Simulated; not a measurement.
Geometry relaxation of WB2

- system: WB2 (P6/mmm, 3 atoms in the cell)
- method: DFT, r2SCAN, plane waves, PAW, no spin polarisation

The structure derives from an entry of the Crystallography Open Database. Figures and captions count atoms from 1; the log counts them from 0 in places.

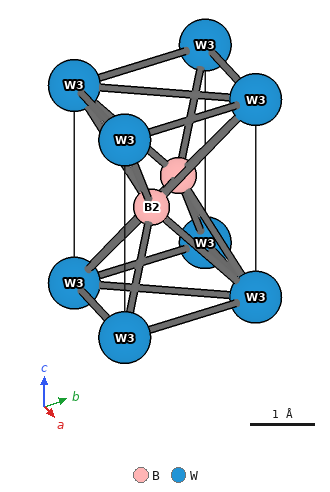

Fig. 1: The starting structure (ball-and-stick view of the cell of the calculation, seen at an oblique angle; atoms are numbered from 1 in the order of the input). An atom can appear more than once, as a periodic image. Near neighbours in the periodic cell (some may lie outside the picture): B has 3 B at 1.70 Å and 6 W at 2.36 Å; W has 12 B at 2.36 Å and 6 W at 2.95 Å.

### Input file
```yaml
crystal:
  lattice:
    - [2.9516719924, 0.0, 0.0]
    - [-1.4758359962, 2.556222929, 0.0]
    - [0.0, 0.0, 3.2681054508]
  atoms:
    - { symbol: B, position: [0.3333333333, 0.6666666667, 0.5] }
    - { symbol: B, position: [0.6666666667, 0.3333333333, 0.5] }
    - { symbol: W, position: [0.0, 0.0, 0.0] }
basis:
  ecutwfc: 500
kpoints:
  mp_grid: { grid: [9, 9, 6] }
hamiltonian:
  xc: r2scan
scf:
  occupations: { method: gaussian, width: 0.1 }
  initial_density: { chi_scale: 0.1 }
output:
  forces: true
  eigenvalues: true
  stress: true
relax:
  adjacent_minimum: "off"
  f_tol: 0.001
  max_steps: 30
  cell: { stress_tol: 0.1, fix: [volume] }
  max_displacement: 0.05
```

Machine: 1 thread of Arm Neoverse V1, 24 GiB of memory available, shared host.

Launched with:
```bash
dft run input.yaml --threads 1 --pin off --max-ram 2560MiB --backend cpu --events-out ev --progress --plain --runs-dir out
```

### Output
```
The last accepted step is kept in [file] (removed where the run ends without a failure and the disk answers)
Engine: dft, aarch64-unknown-linux-gnu
Pseudopotentials: kind: paw
Pseudopotential: B, paw, valence charge 3, recommended cutoff 500 eV (meta_gga), B.paw
Pseudopotential: W, paw, valence charge 14, recommended cutoff 500 eV (meta_gga), W.paw
Functional definition: r2SCAN
  parameter k0 = 0.174
  parameter k1 = 0.065
  parameter a1 = 4.9479
  exchange = r2scan_x(k0 = k0, k1 = k1, a1 = a1)
  correlation = r2scan_c
Crystal: 3 atoms, lattice volume = 24.658 Å³
Basis set: ecut = 500 eV, 635 PW (Γ), exchange–correlation on 96×96×96 points (64 copies of the dense FFT grid, shifted against one another)
Bands: 14, of which v1, the nominal top of the filled ones, is band 10 counted from 1 (9 counted from 0)
Symmetry: 24 space group operations
Space group: P6/mmm (ITA 191), of the structure as read, at distance tolerance 2.9e-5 Å
k-points: 48 of 486
Non-local potential: B, projectors of the file, l = 0: 2, l = 1: 2, l = 2: 1
Non-local potential: W, projectors of the file, l = 0: 3, l = 1: 2, l = 2: 2, l = 3: 1
PAW form: soft (Blöchl's): semilocal exchange-correlation on the pseudo side does not see the compensation charge
PAW frozen core: B, regenerated for the run's functional (the file was generated under x = pbe(κ = 0.804, μ = 0.2195149727645171), c = pbe(β = 0.06672455060314922))
PAW frozen core: W, regenerated for the run's functional (the file was generated under x = pbe(κ = 0.804, μ = 0.2195149727645171), c = pbe(β = 0.06672455060314922))
PAW one-centre angular grid: B, 302 points (default); XC on 160 Gauss nodes
PAW one-centre angular grid: W, 590 points (default); XC on 160 Gauss nodes
Initial density: superposition of atomic densities (chi_scale 0.1, normalization cell, long waves kept (reshape's long-wave potential 0.00 eV rms))
Initial wavefunctions: pseudopotential atomic-orbital guess
Functional: x = r2scan, c = r2scan; τ floored in thin density (d = 2e-4 eV/Å³)
SCF iter   1: F=—  HF=-10712.047539 eV  |F-HF|=—  |Δ(HF+E_count)|=         —  Δρ=1.19e-1  dr2=6.49e0  dr2_τ=6.83e-1  ethr=3.10e-3  ⟨swp⟩=5.4  Hψ=3772  notcnv=0
preconditioner: auto → none  [metal: Δε(μ)=0.075 eV  Ē_g=11.534 eV  σ=0.100 eV  W_gap=0.39  n_scr=8 (ndim 8)  ℏωp=25.9 eV  f_vac=0.000  D(μ)=0.91/eV (n_scr^D=8)  sad-step TF]
SCF iter   2: F=—  HF=-10710.663812 eV  |F-HF|=—  |Δ(HF+E_count)|=    1.38e0  Δρ=5.09e-2  dr2=1.09e0  dr2_τ=9.18e-2  ethr=3.10e-3  ⟨swp⟩=2.4  Hψ=1560  notcnv=0  defer=12
SCF iter   3: F=—  HF=-10710.446442 eV  |F-HF|=—  |Δ(HF+E_count)|=   2.17e-1  Δρ=7.41e-3  dr2=1.09e-2  dr2_τ=1.33e-3  ethr=3.10e-3  ⟨swp⟩=2.4  Hψ=1218  notcnv=0  defer=11
SCF iter   4: F=—  HF=-10710.451008 eV  |F-HF|=—  |Δ(HF+E_count)|=   4.57e-3  Δρ=2.14e-3  dr2=1.40e-3  dr2_τ=1.09e-4  ethr=5.46e-5  ⟨swp⟩=2.2  Hψ=1454  notcnv=0  defer=10
SCF iter   5: F=—  HF=-10710.450854 eV  |F-HF|=—  |Δ(HF+E_count)|=   1.54e-4  Δρ=4.56e-4  dr2=2.26e-5  dr2_τ=2.49e-6  ethr=7.00e-6  ⟨swp⟩=2.3  Hψ=943  notcnv=0  defer=10
SCF iter   6: F=—  HF=-10710.450878 eV  |F-HF|=—  |Δ(HF+E_count)|=   2.42e-5  Δρ=7.58e-5  dr2=1.04e-6  dr2_τ=2.91e-7  ethr=1.13e-7  ⟨swp⟩=2.0  Hψ=1088  notcnv=0  defer=10
SCF iter   7: F=-10710.450879 eV  HF=-10710.450879 eV  |F-HF|=2.96e-8  |Δ(HF+E_count)|=   3.26e-7  Δρ=2.22e-5  dr2=8.94e-8  dr2_τ=1.88e-8  ethr=5.00e-10  ⟨swp⟩=8.0  Hψ=3628  notcnv=0
SCF 1 converged in 7 iterations: F = -10710.450879 eV  dr2 = 8.94e-8
  greatest PAW one-centre occupation: 0.999 electrons in one spin orbital (limit 2), on the W atom at site 2 (counted from 0), in its partial waves of l = 0
relax step   1: F+E_penalty+E_count = -10710.45087861 eV  Δ(F+E_penalty+E_count) = +0.000e0 eV  max|allowed force component| = 1.419e-16 eV/Å  Δτ_max = 0.0000 Å  P = +23.615 GPa  Ω = 24.658 Å³  fix = [volume]  reactions: volume +23.615 GPa  (7 SCF iters, dr2 threshold 1.00e-7 eV, accepted)
Initial density: handed on by an earlier stage of this run
Initial wavefunctions: those handed on with the density
iter 1 solved again at ethr=4.08e-8 eV; its pass at ethr=3.10e-3 eV (dr2=8.16e-6 eV) is discarded
SCF iter   1: F=—  HF=-10710.450913 eV  |F-HF|=—  |Δ(HF+E_count)|=         —  Δρ=2.37e-4  dr2=8.95e-6  dr2_τ=1.59e-5  ethr=4.08e-8  ⟨swp⟩=2.2  Hψ=4127  notcnv=0
preconditioner: auto → none  [metal: Δε(μ)=0.047 eV  Ē_g=10.725 eV  σ=0.100 eV  W_gap=0.26  n_scr=8 (ndim 8)  ℏωp=25.9 eV  f_vac=0.000  D(μ)=1.76/eV (n_scr^D=20)]
SCF iter   2: F=—  HF=-10710.450923 eV  |F-HF|=—  |Δ(HF+E_count)|=   1.00e-5  Δρ=1.27e-4  dr2=1.98e-6  dr2_τ=4.32e-7  ethr=4.08e-8  ⟨swp⟩=2.0  Hψ=1096  notcnv=0
SCF iter   3: F=—  HF=-10710.450924 eV  |F-HF|=—  |Δ(HF+E_count)|=   3.15e-7  Δρ=8.03e-5  dr2=6.52e-7  dr2_τ=6.68e-8  ethr=9.88e-9  ⟨swp⟩=2.0  Hψ=946  notcnv=0
SCF iter   4: F=-10710.450924 eV  HF=-10710.450924 eV  |F-HF|=3.23e-8  |Δ(HF+E_count)|=   2.78e-7  Δρ=3.08e-5  dr2=1.61e-7  dr2_τ=1.37e-8  ethr=1.27e-9  ⟨swp⟩=5.9  Hψ=2993  notcnv=0
SCF 2 converged in 4 iterations: F = -10710.450924 eV  dr2 = 1.61e-7
relax step   2: F+E_penalty+E_count = -10710.45092377 eV  Δ(F+E_penalty+E_count) = -4.516e-5 eV  max|allowed force component| = 2.591e-16 eV/Å  Δτ_max = 0.0000 Å  P = +23.645 GPa  Ω = 24.658 Å³  energy of the carried Pulay correction = -4.081e-8 eV  fix = [volume]  reactions: volume +23.645 GPa  (4 SCF iters, dr2 threshold 2.54e-7 eV, accepted)
iter 1 solved again at ethr=2.03e-7 eV; its pass at ethr=3.10e-3 eV (dr2=4.06e-5 eV) is discarded
SCF iter   1: F=—  HF=-10710.450909 eV  |F-HF|=—  |Δ(HF+E_count)|=         —  Δρ=5.37e-4  dr2=4.52e-5  dr2_τ=8.46e-5  ethr=2.03e-7  ⟨swp⟩=2.2  Hψ=4128  notcnv=0
preconditioner: auto → none  [metal: Δε(μ)=0.030 eV  Ē_g=10.723 eV  σ=0.100 eV  W_gap=0.17  n_scr=8 (ndim 8)  ℏωp=25.9 eV  f_vac=0.000  D(μ)=1.73/eV (n_scr^D=20)]
SCF iter   2: F=—  HF=-10710.450958 eV  |F-HF|=—  |Δ(HF+E_count)|=   4.90e-5  Δρ=2.76e-4  dr2=8.56e-6  dr2_τ=1.86e-6  ethr=2.03e-7  ⟨swp⟩=2.0  Hψ=1095  notcnv=0
SCF iter   3: F=—  HF=-10710.450960 eV  |F-HF|=—  |Δ(HF+E_count)|=   1.72e-6  Δρ=1.70e-4  dr2=3.17e-6  dr2_τ=3.48e-7  ethr=4.28e-8  ⟨swp⟩=2.2  Hψ=970  notcnv=0
SCF iter   4: F=—  HF=-10710.450961 eV  |F-HF|=—  |Δ(HF+E_count)|=   1.08e-6  Δρ=4.31e-5  dr2=6.36e-7  dr2_τ=9.04e-8  ethr=1.58e-8  ⟨swp⟩=2.1  Hψ=965  notcnv=0
SCF iter   5: F=-10710.450961 eV  HF=-10710.450961 eV  |F-HF|=7.57e-10  |Δ(HF+E_count)|=   7.62e-8  Δρ=8.22e-6  dr2=1.01e-8  dr2_τ=1.27e-9  ethr=6.16e-10  ⟨swp⟩=3.4  Hψ=2738  notcnv=0
SCF 3 converged in 5 iterations: F = -10710.450961 eV  dr2 = 1.01e-8
relax step   3: F+E_penalty+E_count = -10710.45096071 eV  Δ(F+E_penalty+E_count) = -3.694e-5 eV  max|allowed force component| = 3.454e-16 eV/Å  Δτ_max = 0.0000 Å  P = +23.710 GPa  Ω = 24.658 Å³  energy of the carried Pulay correction = -1.345e-7 eV  fix = [volume]  reactions: volume +23.710 GPa  (5 SCF iters, dr2 threshold 1.23e-7 eV, accepted)
Initial wavefunctions: pseudopotential atomic-orbital guess (no wavefunctions were taken with the density)
iter 1 solved again at ethr=2.37e-9 eV; its pass at ethr=3.10e-3 eV (dr2=4.74e-7 eV) is discarded
SCF iter   1: F=—  HF=-10710.450960 eV  |F-HF|=—  |Δ(HF+E_count)|=         —  Δρ=3.09e-5  dr2=1.43e-8  dr2_τ=1.75e-8  ethr=2.37e-9  ⟨swp⟩=3.8  Hψ=6011  notcnv=0
preconditioner: auto → none  [metal: Δε(μ)=0.026 eV  Ē_g=10.722 eV  σ=0.100 eV  W_gap=0.15  n_scr=8 (ndim 8)  ℏωp=25.9 eV  f_vac=0.000  D(μ)=1.73/eV (n_scr^D=20)]
SCF iter   2: F=—  HF=-10710.450960 eV  |F-HF|=—  |Δ(HF+E_count)|=   5.21e-7  Δρ=1.55e-5  dr2=2.33e-9  dr2_τ=2.05e-8  ethr=7.14e-11  ⟨swp⟩=2.5  Hψ=1068  notcnv=0
SCF iter   3: F=—  HF=-10710.450960 eV  |F-HF|=—  |Δ(HF+E_count)|=   1.93e-7  Δρ=3.34e-6  dr2=2.85e-10  dr2_τ=8.65e-10  ethr=1.17e-11  ⟨swp⟩=2.2  Hψ=1063  notcnv=0
SCF iter   4: F=—  HF=-10710.450960 eV  |F-HF|=—  |Δ(HF+E_count)|=   8.56e-9  Δρ=9.33e-7  dr2=3.03e-10  dr2_τ=4.36e-11  ethr=1.00e-12  ⟨swp⟩=5.6  Hψ=2788  notcnv=0
SCF iter   5: F=-10710.450960 eV  HF=-10710.450960 eV  |F-HF|=1.38e-10  |Δ(HF+E_count)|=  1.46e-10  Δρ=4.20e-7  dr2=2.62e-12  dr2_τ=1.33e-11  ethr=1.00e-12  ⟨swp⟩=3.1  Hψ=2523  notcnv=0
SCF 4 converged in 5 iterations: F = -10710.450960 eV  dr2 = 2.62e-12
relax step   4: F+E_penalty+E_count = -10710.45096037 eV  Δ(F+E_penalty+E_count) = +3.410e-7 eV  max|allowed force component| = 2.776e-16 eV/Å  Δτ_max = 0.0000 Å  P = +23.710 GPa  Ω = 24.658 Å³  fix = [volume]  reactions: volume +23.710 GPa  stress off target by 3.90e-2 GPa on what of the cell is left free  SCF on the basis re-selected at this cell (its energy is not comparable with the rows above)  (5 SCF iters)
```

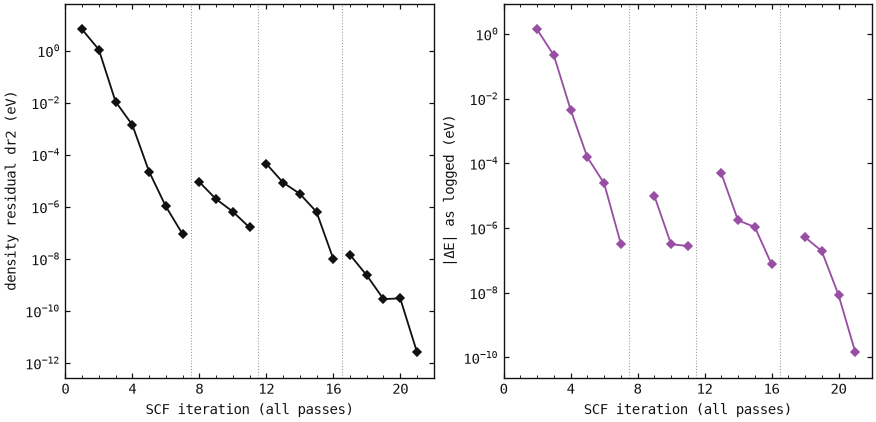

Fig. 2: Convergence of the self-consistent field: density residual dr2 and size of the energy change against the SCF iteration. The dotted lines part the SCF passes of the relaxation: geometry steps, rejected trials and re-solves on a re-selected basis. The passes take 7, 4, 5 and 5 iterations.

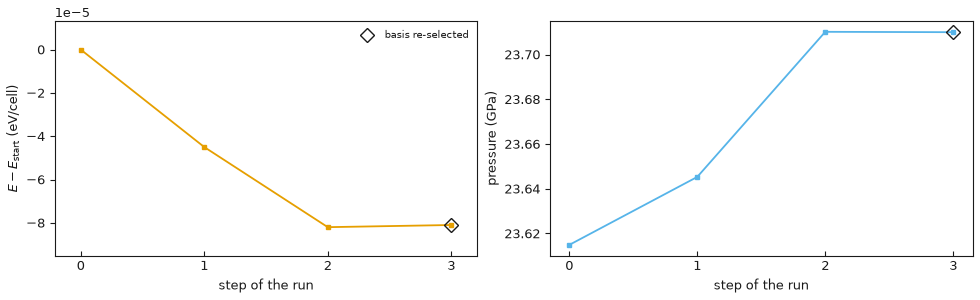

Fig. 3: Progress of the relaxation, step by step (the first geometry is step 0 here and step 1 in the log). No atom moves by more than 0.005 Å relative to the cell. The space group stays P6/mmm (No. 191). The energy falls by 0.1 meV per cell of the calculation in 2 geometry steps. All forces vanish by symmetry, so only the cell relaxes. The pressure goes from 23.61 to 23.71 GPa. A last SCF at the same geometry on a re-selected plane-wave basis shifts the energy by +0.0 meV per cell of the calculation. (Atoms are counted from 1 in the order of the input.)

```
basis re-selected at this cell: Δ(F+E_penalty+E_count) = +3.410e-7 eV, ΔP = -0.000 GPa vs the last step (what re-selecting the basis moved, of the pressure what is left beyond the Pulay correction that the steps carried, after the strain that the cell walked since its last selection, with what the two solves' SCF thresholds leave and, on support functions, any second-order correction that the steps lacked; it is no measure of the basis error at this ecutwfc). This SCF's stress stands 3.90e-2 GPa from its target on what of the cell is left free (relax.cell.stress_tol is 1.00e-1 GPa) and its largest allowed force component is 2.78e-16 eV/Å (relax.f_tol is 1.00e-3 eV/Å): within both
SCF converged after 5 iterations
Free energy (F): -10710.450960 eV
Harris-Foulkes:  -10710.450960 eV  (|F-HF|=1.38e-10)
Internal energy: -10710.442332 eV  (E = F + TS)
E sigma→0 (E₀):  -10710.446646 eV
Entropy (-TS):   -0.008628 eV (-2.876 meV/atom)
Fermi energy:    22.114800 eV
--- Per-component energies (eV) ---
  E_band       = -42.961004
  E_kinetic    = 563.935959
  E_local      = -646.671913  (includes V_loc(G=0)·N_el)
  E_nonlocal   = 23.523010
  E_hartree    = 244.209786
  E_xc         = -316.651718
  E_vxc        = -349.721011  (∫ρ·V_xc dr)
  E_paw        = -8754.377219  (= ΣΔE_a)
  E_vpaw       = -140.218408  (= ΣTr[D̂ρ^β])
  E_aug_tail   = -0.000049  (compensation charges beyond the density's cutoff)
  E_vtau       = 17.771840  (kinetic-family band-sum trace: ∫τ·v_τ [+ j·A + Jᵃ·Aᵃ] dr)
  E_ewald      = -1823.785356
  E_core_change = -0.624833  (= ΣΔE_core)
  E_smearing   = -0.008628  (= −TS)
  E_closure    = 0.000000  (closes the sum)
  Σ components = -10710.450960   (vs F -10710.450960, Δ=0.00e0)
--- Forces (eV/Å), atoms counted from 1 ---
  atom   1  B      0.00000000    -0.00000000    -0.00000000
  atom   2  B     -0.00000000     0.00000000     0.00000000
  atom   3  W      0.00000000    -0.00000000     0.00000000
  max |Σ_I F_I| component: 1.25e-31 eV/Å
--- Stress (GPa, compression-positive) ---
       23.729496       0.000000      -0.000000
        0.000000      23.729496      -0.000000
       -0.000000      -0.000000      23.670965
  P = ⅓ Tr σ = 23.7100 GPa (237.100 kbar)
--- Band table (eV; the first three rows and the last of 48) ---
  k-point 0: bands = ["-54.8328", "-18.6278", "-18.1903", "-18.1903", "4.6725", "15.7348", "16.6528", "16.6528", "17.2603", "22.7652", "22.7652", "24.8672", "24.8672", "26.6391"]
  k-point 1: bands = ["-54.8310", "-18.6903", "-18.1855", "-18.1855", "5.1731", "14.1193", "17.0033", "17.0033", "18.5786", "21.4902", "21.4902", "23.8663", "23.8663", "27.3936"]
  k-point 2: bands = ["-54.8274", "-18.8129", "-18.1760", "-18.1760", "6.4924", "11.7949", "18.0364", "18.0364", "20.0738", "20.0738", "20.3063", "21.7794", "21.7794", "27.1294"]
  k-point 47: bands = ["-54.7642", "-18.6962", "-18.6962", "-18.6927", "10.0156", "10.0156", "14.1011", "16.0798", "16.0798", "23.5257", "25.9526", "26.9801", "26.9801", "27.3130"]
--- Relaxed structure (3 steps of the walk, 3 accepted, 1 SCFs on fresh bases) ---
  F+E_penalty+E_count = -10710.45096037 eV   max|allowed force component| = 2.776e-16 eV/Å   (the final SCF, on the basis selected at the relaxed cell)
  cell:  # Å, volume = 24.6583 Å³
    - [2.948210579565228, -4.1665794930688474e-33, -4.0363738839104455e-33]
    - [-1.474105289782614, 2.55322525760953, -1.4774153806832834e-33]
    - [-4.4690926110989886e-33, -4.4690926110989886e-33, 3.275783940817273]
  atoms:
    - { symbol: B, position: [0.33333333333333337, 0.6666666666666667, 0.5] }
    - { symbol: B, position: [0.6666666666666667, 0.33333333333333337, 0.5] }
    - { symbol: W, position: [1.9855553037465927e-33, 3.0267923714484253e-34, 3.3310360734925764e-35] }
```

### Trajectory as extended XYZ (Å, eV, eV/Å), 4 frames, from step=1 to step=4
```
3
Lattice="2.9517 0.0000 0.0000 -1.4758 2.5562 0.0000 0.0000 0.0000 3.2681" Properties=species:S:1:pos:R:3:forces:R:3 step=1 energy=-10710.45088 pressure_GPa=23.61
B     0.0000    1.7041    1.6341    0.0000   0.0000   0.0000
B     1.4758    0.8521    1.6341    0.0000   0.0000   0.0000
W     0.0000    0.0000    0.0000    0.0000   0.0000   0.0000
3
Lattice="2.9506 0.0000 0.0000 -1.4753 2.5553 0.0000 0.0000 0.0000 3.2704" Properties=species:S:1:pos:R:3:forces:R:3 step=2 energy=-10710.45092 pressure_GPa=23.65
B     0.0000    1.7035    1.6352    0.0000   0.0000   0.0000
B     1.4753    0.8518    1.6352    0.0000   0.0000   0.0000
W     0.0000    0.0000    0.0000    0.0000   0.0000   0.0000
3
Lattice="2.9482 0.0000 0.0000 -1.4741 2.5532 0.0000 0.0000 0.0000 3.2758" Properties=species:S:1:pos:R:3:forces:R:3 step=3 energy=-10710.45096 pressure_GPa=23.71
B     0.0000    1.7022    1.6379    0.0000   0.0000   0.0000
B     1.4741    0.8511    1.6379    0.0000   0.0000   0.0000
W     0.0000    0.0000    0.0000    0.0000   0.0000   0.0000
3
Lattice="2.9482 0.0000 0.0000 -1.4741 2.5532 0.0000 0.0000 0.0000 3.2758" Properties=species:S:1:pos:R:3:forces:R:3 step=4 energy=-10710.45096 pressure_GPa=23.71
B     0.0000    1.7022    1.6379    0.0000   0.0000   0.0000
B     1.4741    0.8511    1.6379    0.0000   0.0000   0.0000
W     0.0000    0.0000    0.0000    0.0000   0.0000   0.0000
```

### Key numbers

```json
{"quantity": "outcome", "value": "converged"}
{"quantity": "space group (tolerance 0.01 Å)", "value": "P6/mmm (191)"}
{"quantity": "electrons treated", "value": "20"}
{"quantity": "free energy", "value": "−10710.4510 eV"}
{"quantity": "Fermi energy", "value": "22.115 eV"}
{"quantity": "gap on the k-point mesh", "value": "none (metallic)"}
{"quantity": "pressure", "value": "23.71 GPa"}
{"quantity": "final volume", "value": "24.66 Å³"}
{"quantity": "largest force (length of the vector) at the end", "value": "under 0.001 eV/Å"}
{"quantity": "final cell", "value": "a = 2.948 Å, b = 2.948 Å, c = 3.276 Å, α = 90.00°, β = 90.00°, γ = 120.00°"}
{"quantity": "wall time", "value": "11 s"}
{"quantity": "peak memory", "value": "0.34 GiB"}
```

Settings chosen away from the usual ones: relax.f_tol set to 0.001 (from 0.01); relax.max_displacement set to 0.05; scf.initial_density.chi_scale set to 0.1; kpoints.mp_grid.grid set to [9, 9, 6] (from [18, 18, 12]). These settings are looser than, or depart from, a standard set-up, so the numbers are not reference values for this system. Spin–orbit coupling is left out, which matters for W.
